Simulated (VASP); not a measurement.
# Gap of ZnS, level by level, part 5 of 5

Which functional reproduces the measured band gap of ZnS, and what does it cost? Left out of this account: 1 further run (bands with local mBJ: VASP's path bands are not those of the converged potential at this level). LASPH is on for some levels and off for others; the table marks which. The start is a cell from a database of measured crystal structures.

VASP 6.6.1, plane waves and PAW; the level of theory is named at each step.

Still holding for the runs below: The k-mesh is coarse for exact exchange; levels may shift by about 0.1 eV on a finer one.

So far, least gap on mesh and path (eV): step 2 (bands, level LDA) 1.88; step 8 (bands, level HSE06) 3.35; step 10 (bands, level PBE-EpsX, ε∞ used 5.989) 3.37; step 11 (bands, level r2SCANh) 3.34; step 12 (bands, level r2SCAN0) 4.36.

The database entry behind the starting cell differs from later determinations by our own check (about 0.1 % short), so it need not match the best structure at ambient conditions.

## (13) Bands with HSEsol

This step: HSEsol; plane waves and PAW (Zn, S) (VASP 6.6.1).

HSEsol is the screened hybrid built on PBEsol.

INCAR

```
SYSTEM = ZnS
PREC = Accurate
ENCUT = 400
EDIFF = 1E-06
NELM = 100
ISMEAR = 0
SIGMA = 0.02
LREAL = .FALSE.
ALGO = Normal
LHFCALC = .TRUE.
AEXX = 0.25
GGA = PS
HFSCREEN = 0.2
LASPH = .TRUE.
NBANDS = 15
PRECFOCK = Fast
LORBIT = 11
LWAVE = .FALSE.
LCHARG = .FALSE.
KPAR = 4
```

POSCAR

```
ZnS
1.0
    0.0000000000      2.7020000000      2.7020000000
    2.7020000000      0.0000000000      2.7020000000
    2.7020000000      2.7020000000      0.0000000000
Zn S
1 1
Direct
    0.2500000000      0.2500000000      0.2500000000
    0.0000000000      0.0000000000      0.0000000000
```

KPOINTS

```
Automatic mesh
0
Gamma
5 5 5
0 0 0
```

KPOINTS_OPT

```
Line mode
6
Line-mode
Reciprocal
  0.00000000   0.00000000   0.00000000 GAMMA
  0.50000000   0.00000000   0.50000000 X

  0.50000000   0.00000000   0.50000000 X
  0.50000000   0.25000000   0.75000000 W

  0.50000000   0.25000000   0.75000000 W
  0.37500000   0.37500000   0.75000000 K

  0.37500000   0.37500000   0.75000000 K
  0.00000000   0.00000000   0.00000000 GAMMA

  0.00000000   0.00000000   0.00000000 GAMMA
  0.50000000   0.50000000   0.50000000 L

  0.50000000   0.50000000   0.50000000 L
  0.62500000   0.25000000   0.62500000 U

  0.62500000   0.25000000   0.62500000 U
  0.50000000   0.25000000   0.75000000 W

  0.50000000   0.25000000   0.75000000 W
  0.50000000   0.50000000   0.50000000 L

  0.50000000   0.50000000   0.50000000 L
  0.37500000   0.37500000   0.75000000 K

  0.62500000   0.25000000   0.62500000 U
  0.50000000   0.00000000   0.50000000 X
```

PAW data sets: Zn and S (PBE family, release 64).

Launch:

```
$ mpirun -np 4 vasp_std
```

Numbers of over 12 decimals in the logs are rounded to 6 here.

Log:

```text
[banner, memory and clock lines left out]
running    4 mpi-ranks, on    1 nodes
[...]
[... a notice as in an earlier step ...]

 LDA part: xc-table for (Slater+PW92), standard interpolation
 found WAVECAR, reading the header
 POSCAR, INCAR and KPOINTS ok, starting setup
[...]
reading WAVECAR
 the WAVECAR file was read successfully
 initial charge from wavefunction
 entering main loop
       N       E                     dE             d eps       ncg     rms          rms(c)
DAV:   1    -0.889019084142E+01   -0.88902E+01   -0.40636E-01   434   0.243E+01    0.140E+00
DAV:   2    -0.887651426942E+01    0.13677E-01   -0.15886E-01   356   0.841E+00    0.452E-01
DAV:   3    -0.887812301309E+01   -0.16087E-02   -0.15142E-02   370   0.200E+00    0.244E-01
DAV:   4    -0.887821484513E+01   -0.91832E-04   -0.16263E-03   384   0.490E-01    0.127E-01
DAV:   5    -0.887818442461E+01    0.30421E-04   -0.58533E-05   442   0.122E-01    0.752E-02
DAV:   6    -0.887817433997E+01    0.10085E-04   -0.13740E-05   349   0.363E-02    0.448E-02
[...]
DAV:   8    -0.887816829273E+01    0.17703E-05   -0.50185E-07   150   0.685E-03    0.167E-02
DAV:   9    -0.887816737720E+01    0.91553E-06   -0.19530E-07   150   0.374E-03
   1 F= -.88781674E+01 E0= -.88781674E+01  d E =-.155476E-24
 Start KPOINTS_OPT (optional k-point list driver)
k-point batch [1-10\60]
       N       E                     dE             ncg
DAV:   1     0.565132575398E+02   -0.39230E+04      300
DAV:   2    -0.870289139997E+03   -0.92680E+03      328
DAV:   3    -0.932553429889E+03   -0.62264E+02      384
DAV:   4    -0.933563321277E+03   -0.10099E+01      405
DAV:   5    -0.933572665384E+03   -0.93441E-02      412
DAV:   6    -0.933572801820E+03   -0.13644E-03      405
DAV:   7    -0.933572804378E+03   -0.25579E-05      374
DAV:   8    -0.933572804471E+03   -0.92223E-07      311
[...]
k-point batch [51-60\60]
       N       E                     dE             ncg
DAV:   1     0.331336255824E+02   -0.57549E+04      300
DAV:   2    -0.913674954306E+03   -0.94681E+03      349
DAV:   3    -0.971900198495E+03   -0.58225E+02      356
DAV:   4    -0.972870671397E+03   -0.97047E+00      398
DAV:   5    -0.972880530006E+03   -0.98586E-02      398
DAV:   6    -0.972880678372E+03   -0.14837E-03      398
DAV:   7    -0.972880681297E+03   -0.29244E-05      359
DAV:   8    -0.972880681430E+03   -0.13310E-06      297
```

Elapsed: 9.5 min, on 4 MPI ranks of AMD EPYC 7R43, shared host; peak memory 0.85 GiB; 38 min of CPU time.

Parts of OUTCAR (step 13):

```text
 POSITION                                       TOTAL-FORCE (eV/Angst)
 -----------------------------------------------------------------------------------
      1.35100      1.35100      1.35100        -0.000000     -0.000000      0.000000
      0.00000      0.00000      0.00000         0.000000      0.000000      0.000000
 -----------------------------------------------------------------------------------
    total drift:                               -0.000127     -0.000096     -0.000046

  FREE ENERGIE OF THE ION-ELECTRON SYSTEM (eV)
  ---------------------------------------------------
  free  energy   TOTEN  =        -8.8781673772 eV

  energy  without entropy=       -8.8781673772  energy(sigma->0) =       -8.87816738

[... 2 parts as in an earlier step ...]

[... 1 further part left out ...]
[key lines of the parts left out:]
E-fermi :   1.4447
```

Electronic bands along the path, in eV, zero at the valence-band top; v1 is the highest filled band, c1 the lowest empty one:

```
    point     v4     v3     v2     v1    c1    c2     c3     c4
        Γ  -7.45   0.00   0.00   0.00  3.20  7.62   7.62   7.62
        X  -7.17  -5.05  -2.38  -2.38  4.25  5.17  12.44  13.62
        W  -7.00  -4.89  -3.02  -2.91  6.69  7.50   9.14   9.32
        K  -7.05  -4.95  -3.39  -1.94  5.11  7.22  10.67  11.23
        Γ  -7.45   0.00   0.00   0.00  3.20  7.62   7.62   7.62
        L  -7.21  -5.67  -0.92  -0.92  4.44  8.12   8.12  10.08
        U  -7.05  -4.95  -3.39  -1.94  5.11  7.22  10.67  11.23
        W  -7.00  -4.89  -3.02  -2.91  6.69  7.50   9.14   9.32
        L  -7.21  -5.67  -0.92  -0.92  4.44  8.12   8.12  10.08
        K  -7.05  -4.95  -3.39  -1.94  5.11  7.22  10.67  11.23
jump to U  -7.05  -4.95  -3.39  -1.94  5.11  7.22  10.67  11.23
        X  -7.17  -5.05  -2.38  -2.38  4.25  5.17  12.44  13.62
```

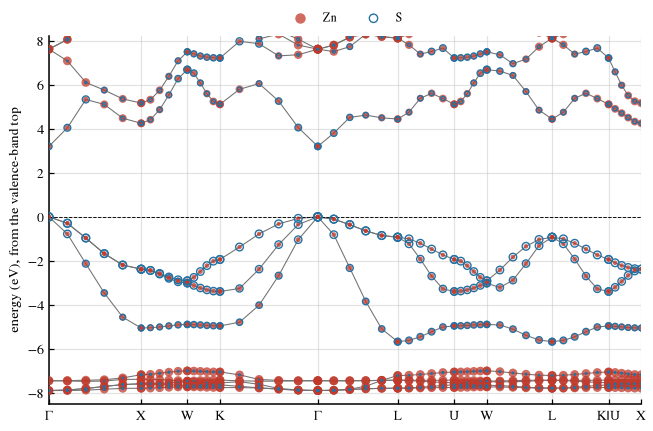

Electronic bands along the path; dots are coloured as in the legend, and their area grows with the weight.

The gap is 3.20 eV, direct at Γ. Against LDA that is +1.32 eV; this run took 27 times the core time, on fewer points of the path. The direct gap lies -0.65 eV from the measured 3.85 eV.

## (14) The ladder as a table

This step: ladder of functionals on one cell; plane waves and PAW (VASP 6.6.1).

No new run; the numbers come from the runs before.

A gap of 0 means none; cost is the wall time of each run, as given at its step, times its ranks, without the set-up around it; LASPH differs between rows, which moves results and costs too. Results by level, by row:

| level | gap (eV) | least direct gap (eV) | pressure (GPa) | cost (core minutes) | LASPH |
| --- | --- | --- | --- | --- | --- |
| LDA | 1.877 | 1.877 | -4.38 | 1.4 | off |
| PBE | 2.109 | 2.109 | 1.62 | 1.6 | off |
| r2SCAN | 2.671 | 2.671 | -0.85 | 7.87 | on |
| TB-mBJ | 3.7 | 3.7 | - | 4.6 | on |
| BLYP | 2.119 | 2.119 | 5.35 | 1.73 | off |
| HSE06 | 3.348 | 3.348 | - | 38.2 | on |
| PBE-EpsX | 3.37 | 3.37 | - | 34.4 | on |
| r2SCANh | 3.342 | 3.342 | - | 38.7 | on |
| r2SCAN0 | 4.357 | 4.357 | - | 41.8 | on |
| HSEsol | 3.201 | 3.201 | - | 38.1 | on |

## (15) Outcome

```
gap, LDA      : 1.88 eV
gap, PBE      : 2.11 eV
gap, r2SCAN   : 2.67 eV
gap, TB-mBJ   : 3.70 eV
gap, BLYP     : 2.12 eV
gap, HSE06    : 3.35 eV
gap, PBE-EpsX : 3.37 eV
gap, r2SCANh  : 3.34 eV
gap, r2SCAN0  : 4.36 eV
gap, HSEsol   : 3.20 eV
```

What this shows: For ZnS the functional decides between a gap of 1.88 eV (LDA) and 4.36 eV (r2SCAN0), while across these levels the cost spans a factor of 30. The cheapest level whose direct gap lies within 0.27 eV of experiment (a bound picked here) is TB-mBJ, at 4.6 core minutes. In most such crystals zero-point and thermal motion narrow the gap, so the static value to match lies above the measured one, and levels a little over it fare better than the table shows. HSE06 moves the gap by +1.24 eV from PBE, at about 24 times the core time, though on fewer points of the path. On r2SCAN the gap grows with the share of exact exchange: 2.67 eV at none, 3.34 eV at 0.10, 4.36 eV at 0.25. TB-mBJ lands +0.35 eV from HSE06 at 12 % of its cost. All levels use one geometry and one mesh, kept coarse to afford the hybrids, so no gap here is fully converged. Costs come from a shared host, and the hybrids use PRECFOCK = Fast. These are single-particle gaps of a static lattice, without excitons or temperature. LASPH is on for some levels and off for others, so differences between them are not the functional's alone.

Computed beside measured:

```
                  quantity  measured              LDA              PBE           r2SCAN           TB-mBJ            HSE06         PBE-EpsX          r2SCAN0
band gap (direct gap) (eV)      3.85  1.88 (-1.97 eV)  2.11 (-1.74 eV)  2.67 (-1.18 eV)  3.70 (-0.15 eV)  3.35 (-0.50 eV)  3.37 (-0.48 eV)  4.36 (+0.51 eV)
```

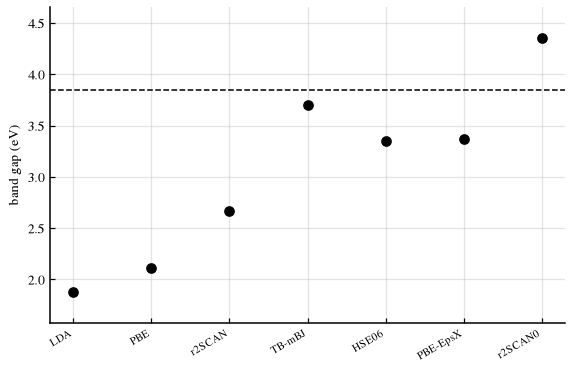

The band gap by level; the dashed line is the measured value.

Measured values from arxiv:0911.5022 (2009).

**Verdict.** For the band gap, of the levels listed nearest comes TB-mBJ (-0.15 eV, good agreement) and farthest LDA (-1.97 eV, a clear miss). Zero-point and thermal motion shift the measured gap. No cell relaxation is part of this session.

[Lines on the potential files, build, host, timing and source positions are cut from VASP's logs without a mark.]

[Logs are printed without paths, hosts, clocks, repeated set-up lines and the standing remarks that a program may print on its own settings, such as how far it seeks lower states.]

[Hosts, paths, dates, database ids (printed as entryN), source tags and the programs' standing remarks are cut or masked in the printed files.]

[A measured line is paired with the nearest computed mode of its activity, which favours agreement.]

[In band tables of VASP the shares of atoms and orbitals are scaled to a sum of 1 inside the atoms' spheres.]
